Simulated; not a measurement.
**TePdS (model structure): convergence and level of theory in optics**

How far do the settings move the optical read-outs of TePdS (model structure)? The structure is a model built here, which may or may not match a known phase.

Calculated with an electronic-structure code; DFT, PBE, plane-wave PAW, default files, scalar-relativistic, independent-particle optical response without local fields.

**1. Set-up**

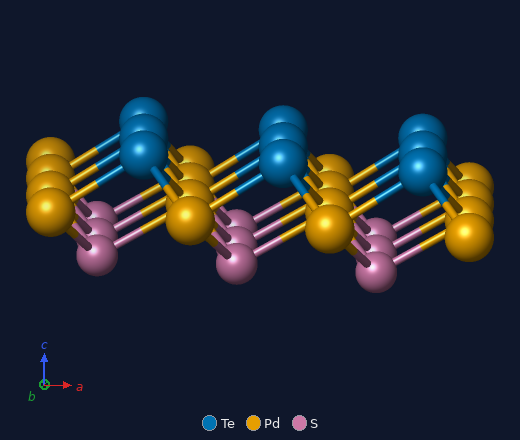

Start, viewed nearly edge on; tellurium blue, palladium orange, sulfur pink. 3×3×1 cells are drawn. Some periodic images of atoms are drawn too.

The cell holds 3 atoms: 1 Te, 1 Pd and 1 S. Cell: a = 3.794 Å, b = 3.794 Å, c = 28.949 Å, α = 90.0°, β = 90.0°, γ = 120.0°. All Se replaced by S in a single layer of TePdSe. Vacuum lies along c. The height across the vacuum is the one that the program set for its solve, not the one typed.

**2. Relaxation**

Spectra hang on bond lengths, so the cell is first brought to its minimum.

This step: DFT, PBE, plane-wave PAW, default files, scalar-relativistic, relaxation.

File input.yaml:

```yaml
crystal:
  lattice:
    - [3.7938896, 0.0, 0.0]
    - [-1.8969448, 3.28560478, 0.0]
    - [0.0, 0.0, 18.66527267]
  atoms:
    - { symbol: Te, position: [0.66666667, 0.33333333, 0.56896872] }
    - { symbol: Pd, position: [0.0, 0.0, 0.49652134] }
    - { symbol: S, position: [0.33333333, 0.66666667, 0.43103128] }
  periodic: [true, true, false]
kpoints:
  mp_grid: { grid: [8, 8, 1] }
scf:
  occupations: { method: fermi_dirac, width: 0.05 }
hamiltonian:
  xc: pbe
  pseudopotentials: { kind: paw }
output:
  forces: true
  stress: true
relax:
  f_tol: 0.02
  max_steps: 50
  cell: {}
```

Command:

```console
> dft run input.yaml --threads 4 --pin off --max-ram 8192MiB --backend cpu --events-out ev --progress --plain --runs-dir out
```

Numbers of over 12 decimals in the logs are rounded to 6 here.

The program printed:

```text
[...]
F+E_penalty+E_count = -14855.31166111 eV   max|allowed force component| = 5.732e-4 eV/Å   (the final SCF, on the basis selected at the relaxed cell)
  cell:  # Å, volume = 361.8764 Å³
    - [3.799233, 0.0, 0]
    - [-1.899617, 3.290233, 0]
    - [0, 0, 28.949280]
  atoms:
    - { symbol: Te, position: [0.666667, 0.333333, 0.368493] }
    - { symbol: Pd, position: [1.6851954066809976e-18, 0, 0.318413] }
    - { symbol: S, position: [0.333333, 0.666667, 0.277988] }
[key lines of the parts left out:]
SCF converged after 8 iterations
Free energy (F): -14855.311661 eV
Fermi energy:    -5.182172 eV
P = ½ c Tr σ = 0.0011 N/m
```

Elapsed: 7 s, on 4 threads of Intel Xeon 6975P-C (Granite Rapids), shared host; peak memory 0.73 GiB; 25 s of CPU time.

With the open boundary the program solves in a cell lengthened to 28.9 Å along the normal; volumes below are of that cell.

Step by step:

| step | energy less that of the first step (eV) | largest force component (eV/Å) | volume (Å³) |
| --- | --- | --- | --- |
| 1 | 0.0000 | 1.0352 | 360.86 |
| 2 | -0.0207 | 0.5689 | 363.90 |
| 3 | -0.0441 | 0.1327 | 362.77 |
| 4 | -0.0451 | 0.0246 | 361.67 |
| 5 | -0.0451 | 0.0007 | 361.88 |
| 6* | -0.0451 | 0.0006 | 361.88 |

Relaxation steps marked * repeat the geometry before them on a plane-wave basis chosen anew for their cell, so energy and pressure can jump there.

Forces are held to the 6 operations that the run works with; a distortion that breaks them can't arise in this run.

| cell as run | before | after | change |
| --- | --- | --- | --- |
| a (Å) | 3.794 | 3.799 | +0.1 % |
| b (Å) | 3.794 | 3.799 | +0.1 % |

The atoms that moved most (Å, along periodic axes as changes of fractional coordinates times the final cell, across vacuum about the mean position):

| atom | dx | dy | dz | length |
| --- | --- | --- | --- | --- |
| Pd2 | 0.000 | 0.000 | -0.050 | 0.050 |
| Te1 | 0.000 | 0.000 | 0.048 | 0.048 |

Final coordinates:

```xyz
3
Lattice="3.7992 0.0000 0.0000 -1.8996 3.2902 0.0000 0.0000 0.0000 28.9493" Properties=species:S:1:pos:R:3
Te    1.8996    1.0967   10.6676
Pd    0.0000    0.0000    9.2178
S     0.0000    2.1935    8.0475
```

The relaxation ends with a largest force component of 5.7e-4 eV/Å.

**3. Spectrum**

The spectrum is a sum over vertical transitions between filled and empty bands at the fixed density, so many empty bands are needed.

This step: DFT, PBE, plane-wave PAW, default files, scalar-relativistic, independent-particle optical response without local fields.

File input.yaml:

```yaml
crystal:
  lattice:
    - [3.7992332401, 0.0, 0.0]
    - [-1.8996166201, 3.2902325009, 0.0]
    - [0.0, 0.0, 28.949279858]
  atoms:
    - { symbol: Te, position: [0.6666666667, 0.3333333333, 0.3684928158] }
    - { symbol: Pd, position: [0.0, 0.0, 0.3184132526] }
    - { symbol: S, position: [0.3333333333, 0.6666666667, 0.27798767] }
  periodic: [true, true, false]
kpoints:
  mp_grid: { grid: [8, 8, 1] }
scf:
  occupations: { method: fixed }
hamiltonian:
  xc: pbe
  pseudopotentials: { kind: paw }
output:
  optics:
    e_range: [0, 10]
    de: 0.05
    sigma: 0.1
    nscf_kmesh: { grid: [15, 15, 1] }
    bands: { spectra_wanted_up_to: 10 }
```

The program printed:

```text
[...]
Crystal: 3 atoms, lattice volume = 361.876 Å³
Basis set: ecut = 420 eV, 7093 PW (Γ)
Bands: 24, of which v1, the nominal top of the filled ones, is band 20 counted from 1 (19 counted from 0)
[...]
k-points: 10 of 64 (time reversal used)
[...]
SCF 1 converged in 15 iterations: F = -14855.311607 eV  dr2 = 9.72e-12
[...]
SCF converged after 15 iterations
Free energy (F): -14855.311607 eV
[...]
Fermi energy:    -5.425290 eV
[...]
(head of the table of spectra)
# eps_inf(xx yy zz) = 7.977237 7.977237 2.942693
# eps_inf_bands = all
# eps_inf_summed_bands(xx yy zz) = 7.932109 7.932109 2.893593
# eps_inf_completed(xx yy zz) = 7.977237 7.977237 2.942693
# k_sum = mesh_cells
# eps2_relative_error = 0.0016
# eps_inf_relative_error = 0.0039
# f_sum_n_eff(xx yy zz) = 17.340233 17.340233 16.851008 of n_electrons = 40.000000
# f_sum_n_eff_momentum_only(xx yy zz) = 14.738291 14.738291 14.408678
# n_bands = 51
# n_bands_set_by = photon_energy
# valid_up_to_ev = 14.764367
# evaluated_top_ev = 103.050000
# all_electron_strengths = true
# band_completion = completed
# lanczos_steps = 9
# wanted_up_to_ev = 10.000000
# change_inside_cells = 0.0008 (estimated)
```

Wall time 21 s (4 threads); peak memory 1.4 GiB.

This step gave:

| Item | Value |
| --- | --- |
| static polarisability along x | 16.07 Å |
| onset (0.5 % absorbance, or the direct gap if higher) | 0.8221 eV |
| strongest absorbance peak | 1.188 eV |
| peak absorbance | 15.51 % |
| least direct gap on the mesh | 0.8221 eV |
| bands summed | 51 |
| spectra valid up to | 14.76 eV |
| program's estimate of the k-sum error in Im epsilon | 0.16 % |
| electrons in the f-sum | 17.34 |

The absorbance of the free sheet, E ∥ x or y has structure finer than the step of the table below, so its rows give means over 0.5 eV, whole bins alone (the curve runs from 0 to 10 eV). Peaks (eV: height): 1.20: 15.5, 2.20: 13.9, 4.20: 6.47, 6.30: 11.9, 7.35: 12.4, 9.25: 8.90.

Absorbance of the free sheet, E ∥ x or y against photon energy; means over each step:

| photon energy (eV) | absorbance of the free sheet, E ∥ x or y (%) |
| --- | --- |
| 0.5 | 0.389 |
| 1.0 | 12.5 |
| 1.5 | 13.0 |
| 2.0 | 10.7 |
| 2.5 | 12.6 |
| 3.0 | 8.01 |
| 3.5 | 5.40 |
| 4.0 | 5.36 |
| 4.5 | 4.46 |
| 5.0 | 4.23 |
| 5.5 | 4.78 |
| 6.0 | 7.71 |
| 6.5 | 10.2 |
| 7.0 | 9.27 |
| 7.5 | 10.2 |
| 8.0 | 6.77 |
| 8.5 | 6.65 |
| 9.0 | 8.01 |
| 9.5 | 8.56 |

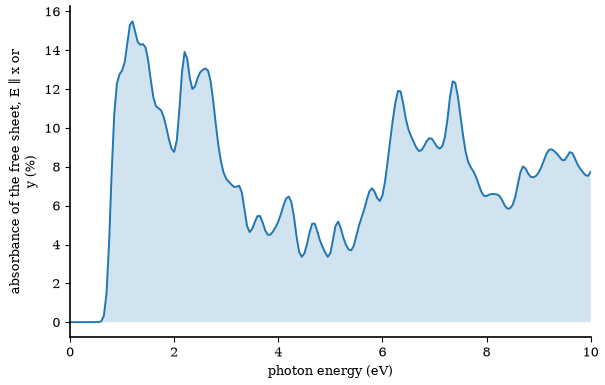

Absorbance of the free sheet, E ∥ x or y against photon energy.

**4. Scissors of 1 eV**

A scissors shift moves all empty bands up rigidly, as a cheap stand-in for the quasiparticle correction.

Changes to input.yaml since step 3:

```diff
@@ -22,2 +22,3 @@
     sigma: 0.1
+    scissors: 1.0
     nscf_kmesh: { grid: [15, 15, 1] }
```

The program printed:

```text
[...]
Crystal: 3 atoms, lattice volume = 361.876 Å³
Basis set: ecut = 420 eV, 7093 PW (Γ)
Bands: 24, of which v1, the nominal top of the filled ones, is band 20 counted from 1 (19 counted from 0)
[...]
k-points: 10 of 64 (time reversal used)
[...]
SCF 1 converged in 15 iterations: F = -14855.311607 eV  dr2 = 9.72e-12
[...]
SCF converged after 15 iterations
Free energy (F): -14855.311607 eV
[...]
Fermi energy:    -5.425290 eV
[...]
(head of the table of spectra)
# eps_inf(xx yy zz) = 5.163122 5.163122 2.487819
# eps_inf_bands = all
# eps_inf_summed_bands(xx yy zz) = 5.113070 5.113070 2.431682
# eps_inf_completed(xx yy zz) = 5.163122 5.163122 2.487819
# k_sum = mesh_cells
# eps2_relative_error = 0.0016
# eps_inf_relative_error = 0.0040
# f_sum_n_eff(xx yy zz) = 16.663422 16.663422 16.029797 of n_electrons = 40.000000
# f_sum_n_eff_momentum_only(xx yy zz) = 14.185840 14.185840 13.754449
# n_bands = 46
# n_bands_set_by = photon_energy
# valid_up_to_ev = 14.482128
# evaluated_top_ev = 102.100000
# all_electron_strengths = true
# band_completion = completed
# lanczos_steps = 10
# wanted_up_to_ev = 10.000000
# change_inside_cells = 0.0011 (estimated)
```

Elapsed: 20 s, on 4 threads; peak memory 1.4 GiB; 76 s of CPU time.

Numbers from this step:

* static polarisability along x: 9.591 Å
* onset (0.5 % absorbance, or the direct gap if higher): 1.822 eV
* strongest absorbance peak: 2.171 eV
* peak absorbance: 24.96 %
* least direct gap on the mesh: 1.822 eV
* bands summed: 46
* spectra valid up to: 14.48 eV
* electrons in the f-sum: 16.66

The absorbance of the free sheet has structure finer than the step of the table below, so its rows give means over 0.5 eV, whole bins alone (the curve runs from 0 to 10 eV). Peaks (eV: height): base run 1.20: 15.5, 2.20: 13.9, 4.20: 6.47, 6.30: 11.9, 7.35: 12.4, 9.25: 8.90; scissors of 1 eV 2.15: 24.9, 3.20: 18.9, 7.30: 13.5, 8.35: 13.8.

The runs together. The absorbance of the free sheet by photon energy; means over each step:

| photon energy (eV) | base run (%) | scissors of 1 eV (%) |
| --- | --- | --- |
| 0.5 | 0.389 | 0 |
| 1.0 | 12.5 | 0 |
| 1.5 | 13.0 | 0.879 |
| 2.0 | 10.7 | 21.6 |
| 2.5 | 12.6 | 19.8 |
| 3.0 | 8.01 | 15.2 |
| 3.5 | 5.40 | 16.7 |
| 4.0 | 5.36 | 10.4 |
| 4.5 | 4.46 | 6.83 |
| 5.0 | 4.23 | 6.61 |
| 5.5 | 4.78 | 5.39 |
| 6.0 | 7.71 | 5.03 |
| 6.5 | 10.2 | 5.60 |
| 7.0 | 9.27 | 8.87 |
| 7.5 | 10.2 | 11.6 |
| 8.0 | 6.77 | 10.5 |
| 8.5 | 6.65 | 11.4 |
| 9.0 | 8.01 | 7.55 |
| 9.5 | 8.56 | 7.37 |

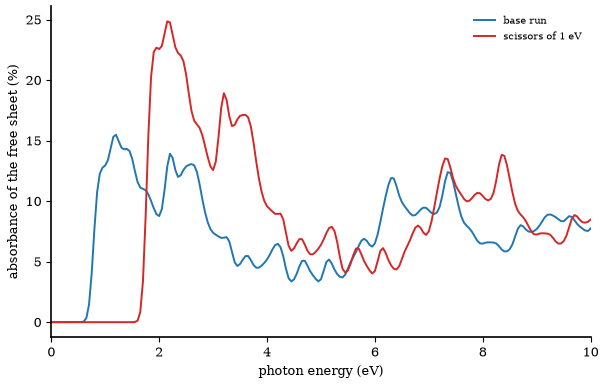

Absorbance of the free sheet against photon energy.

The static polarisability goes from 16.1 to 9.59 Å, the least direct gap goes from 0.822 to 1.82 eV, the onset goes from 0.822 to 1.82 eV and the strongest peak goes from 1.19 to 2.17 eV, at about the same cost.

**5. A changed input**

In this try the input is made faulty on purpose, to show what that does.

Changes to input.yaml since step 4:

```diff
@@ -14,2 +14,3 @@
   occupations: { method: fixed }
+  max_iter: 60
 hamiltonian:
@@ -21,5 +22,5 @@
     de: 0.05
-    sigma: 0.1
-    scissors: 1.0
-    nscf_kmesh: { grid: [15, 15, 1] }
+    sigma: 0.05
+    nscf_kmesh: { grid: [5, 5, 1] }
     bands: { spectra_wanted_up_to: 10 }
+    kdotp_interpolation: "off"
```

The program printed:

```text
[...]
Crystal: 3 atoms, lattice volume = 361.876 Å³
Basis set: ecut = 420 eV, 7093 PW (Γ)
Bands: 24, of which v1, the nominal top of the filled ones, is band 20 counted from 1 (19 counted from 0)
Symmetry: 6 space group operations
[...]
k-points: 10 of 64 (time reversal used)
[...]
SCF iter   1: F=—  HF=-14855.311282 eV  |F-HF|=—  |Δ(HF+E_count)|=         —  Δρ=1.72e-3  dr2=1.33e-2  ethr=1.77e-3  ⟨swp⟩=7.5  Hψ=1327  notcnv=0  defer=20
[...]
SCF iter  15: F=-14855.311607 eV  HF=-14855.311607 eV  |F-HF|=1.09e-11  |Δ(HF+E_count)|=  1.27e-11  Δρ=1.96e-8  dr2=9.72e-12  ethr=1.00e-12  ⟨swp⟩=2.0  Hψ=557  notcnv=0
SCF 1 converged in 15 iterations: F = -14855.311607 eV  dr2 = 9.72e-12
[...]
NSCF: frozen V_eff on 5 k-points
[...]
SCF converged after 15 iterations
Free energy (F): -14855.311607 eV
[...]
Internal energy: -14855.311607 eV  (E = F + TS)
E sigma→0 (E₀):  -14855.311607 eV
Fermi energy:    -5.425290 eV
[...]
--- Band table (eV; the first three rows and the last of 10) ---
  k-point 0: bands = [... 16 lower, -7.1553, -5.9017, -5.4253, -5.4253, -3.2185, -3.2185, -1.4093, -0.3945]
  k-point 1: bands = [... 16 lower, -7.2702, -6.0442, -5.5962, -5.5588, -4.0645, -3.3987, -1.1358, -0.0633]
  k-point 2: bands = [... 16 lower, -7.6797, -6.6542, -6.0593, -5.7266, -4.7910, -3.5802, -0.5341, 0.1271]
  k-point 9: bands = [... 16 lower, -8.4206, -7.6476, -7.1268, -6.6993, -4.9012, -3.9049, 0.2254, 1.5515]
```

The job ended after 5.5 s (4 threads; peak memory 0.77 GiB).

The run finished. A setting was moved off its sound value on purpose, so it serves as a test and not as the result.

The fault put into the input: a coarse mesh summed at its points with narrow lines (output.optics.kdotp_interpolation = "off", output.optics.nscf_kmesh.grid = [5, 5, 1] and output.optics.sigma = 0.05).

The base run's input doesn't have this fault.

The static polarisability goes from 16.1 to 30.3 Å and the least direct gap stays at 0.822 eV, in 25 % of the base run's time. The lines are 0.05 eV wide here and 0.1 eV there, which moves peaks by itself.

The absorbance of the free sheet has structure finer than the step of the table below, so its rows give means over 0.5 eV, whole bins alone (the curve runs from 0 to 10 eV). Peaks (eV: height): sound run 1.20: 15.5, 2.20: 13.9, 4.20: 6.47, 6.30: 11.9, 7.35: 12.4, 9.25: 8.90; this run 0.85: 40.5, 1.15: 43.1, 2.40: 28.7, 2.75: 23.6, 2.95: 21.7, 6.15: 33.4, 7.30: 24.0.

The runs together. Absorbance of the free sheet against photon energy; means over each step:

| photon energy (eV) | sound run (%) | this run (%) |
| --- | --- | --- |
| 0.5 | 0.389 | 0.528 |
| 1.0 | 12.5 | 23.6 |
| 1.5 | 13.0 | 4.43 |
| 2.0 | 10.7 | 6.57 |
| 2.5 | 12.6 | 13.1 |
| 3.0 | 8.01 | 8.69 |
| 3.5 | 5.40 | 3.53 |
| 4.0 | 5.36 | 6.22 |
| 4.5 | 4.46 | 4.60 |
| 5.0 | 4.23 | 4.06 |
| 5.5 | 4.78 | 5.78 |
| 6.0 | 7.71 | 10.6 |
| 6.5 | 10.2 | 6.28 |
| 7.0 | 9.27 | 8.57 |
| 7.5 | 10.2 | 6.06 |
| 8.0 | 6.77 | 8.48 |
| 8.5 | 6.65 | 6.02 |
| 9.0 | 8.01 | 9.06 |
| 9.5 | 8.56 | 8.78 |

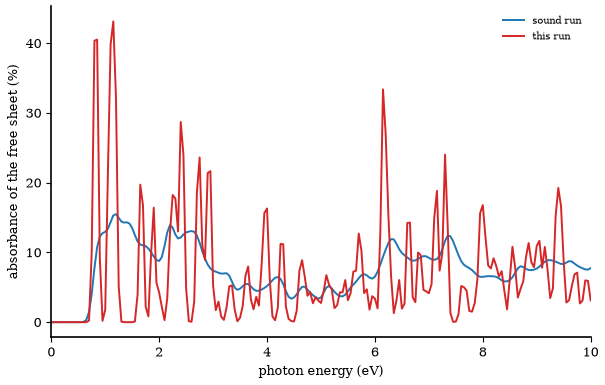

Absorbance of the free sheet against photon energy.

**6. Functional PBEsol**

The cell stays as it is, so only the potential changes with the functional.

This step: DFT, PBEsol, plane-wave PAW, default files, scalar-relativistic, independent-particle optical response without local fields.

input.yaml, the sections that differ from step 5:

```yaml
scf:
  occupations: { method: fixed }
hamiltonian:
  xc: pbesol
  pseudopotentials: { kind: paw }
output:
  optics:
    e_range: [0, 10]
    de: 0.05
    sigma: 0.1
    nscf_kmesh: { grid: [15, 15, 1] }
    bands: { spectra_wanted_up_to: 10 }
# crystal, kpoints: as in step 5
```

The program printed:

```text
[...]
Crystal: 3 atoms, lattice volume = 361.876 Å³
Basis set: ecut = 420 eV, 7093 PW (Γ)
Bands: 24, of which v1, the nominal top of the filled ones, is band 20 counted from 1 (19 counted from 0)
[...]
k-points: 10 of 64 (time reversal used)
[...]
SCF 1 converged in 14 iterations: F = -14693.482651 eV  dr2 = 5.30e-12
[...]
SCF converged after 14 iterations
Free energy (F): -14693.482651 eV
[...]
Fermi energy:    -5.460147 eV
[...]
(head of the table of spectra)
# eps_inf(xx yy zz) = 8.204532 8.204532 2.940389
# eps_inf_bands = all
# eps_inf_summed_bands(xx yy zz) = 8.159587 8.159587 2.891677
# eps_inf_completed(xx yy zz) = 8.204532 8.204532 2.940389
# k_sum = mesh_cells
# eps2_relative_error = 0.0017
# eps_inf_relative_error = 0.0039
# f_sum_n_eff(xx yy zz) = 17.409991 17.409991 16.935354 of n_electrons = 40.000000
# f_sum_n_eff_momentum_only(xx yy zz) = 14.793011 14.793011 14.479755
# n_bands = 51
# n_bands_set_by = photon_energy
# valid_up_to_ev = 14.769871
# evaluated_top_ev = 103.000000
# all_electron_strengths = true
# band_completion = completed
# lanczos_steps = 9
# wanted_up_to_ev = 10.000000
# change_inside_cells = 0.0007 (estimated)
```

Run time: 21 s. Hardware: 4 threads; peak memory 1.4 GiB.

Numbers from this step:

```
static polarisability along x                         : 16.60 Å
onset (0.5 % absorbance, or the direct gap if higher) : 0.7991 eV
strongest absorbance peak                             : 1.164 eV
peak absorbance                                       : 15.58 %
least direct gap on the mesh                          : 0.7991 eV
bands summed                                          : 51
spectra valid up to                                   : 14.77 eV
program's estimate of the k-sum error in Im epsilon   : 0.17 %
electrons in the f-sum                                : 17.41
```

The absorbance of the free sheet has structure finer than the step of the table below, so its rows give means over 0.5 eV, whole bins alone (the curve runs from 0 to 10 eV). Peaks (eV: height): base run 1.20: 15.5, 2.20: 13.9, 4.20: 6.47, 6.30: 11.9, 7.35: 12.4, 9.25: 8.90; functional PBEsol 1.15: 15.5, 2.20: 14.1, 4.20: 6.63, 6.25: 12.3, 7.35: 11.9, 9.20: 8.96.

The runs together. Absorbance of the free sheet against photon energy; means over each step:

| photon energy (eV) | base run (%) | functional PBEsol (%) |
| --- | --- | --- |
| 0.5 | 0.389 | 0.581 |
| 1.0 | 12.5 | 12.9 |
| 1.5 | 13.0 | 12.8 |
| 2.0 | 10.7 | 10.6 |
| 2.5 | 12.6 | 12.5 |
| 3.0 | 8.01 | 7.95 |
| 3.5 | 5.40 | 5.47 |
| 4.0 | 5.36 | 5.37 |
| 4.5 | 4.46 | 4.51 |
| 5.0 | 4.23 | 4.25 |
| 5.5 | 4.78 | 5.09 |
| 6.0 | 7.71 | 8.71 |
| 6.5 | 10.2 | 10.2 |
| 7.0 | 9.27 | 9.63 |
| 7.5 | 10.2 | 9.91 |
| 8.0 | 6.77 | 6.63 |
| 8.5 | 6.65 | 6.71 |
| 9.0 | 8.01 | 8.07 |
| 9.5 | 8.56 | 8.63 |

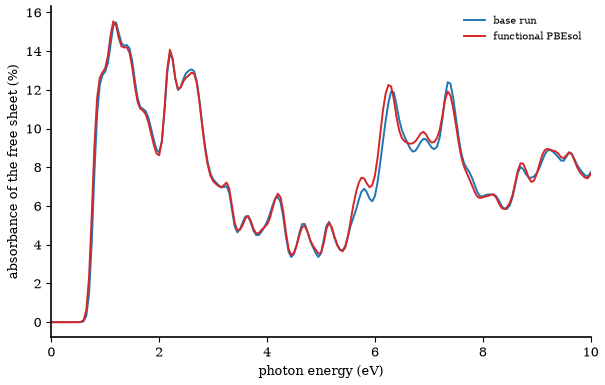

Absorbance of the free sheet, plotted against photon energy.

The static polarisability goes from 16.1 to 16.6 Å, the least direct gap goes from 0.822 to 0.799 eV, the onset goes from 0.822 to 0.799 eV and the strongest peak goes from 1.19 to 1.16 eV, at about the same cost.

(Continued in part 2 of 2.)

[Logs are printed without paths, hosts, clocks, repeated set-up lines and the standing remarks that a program may print on its own settings, such as how far it seeks lower states.]

[Hosts, paths, dates, database ids (printed as entryN), source tags and the programs' standing remarks are cut or masked in the printed files.]
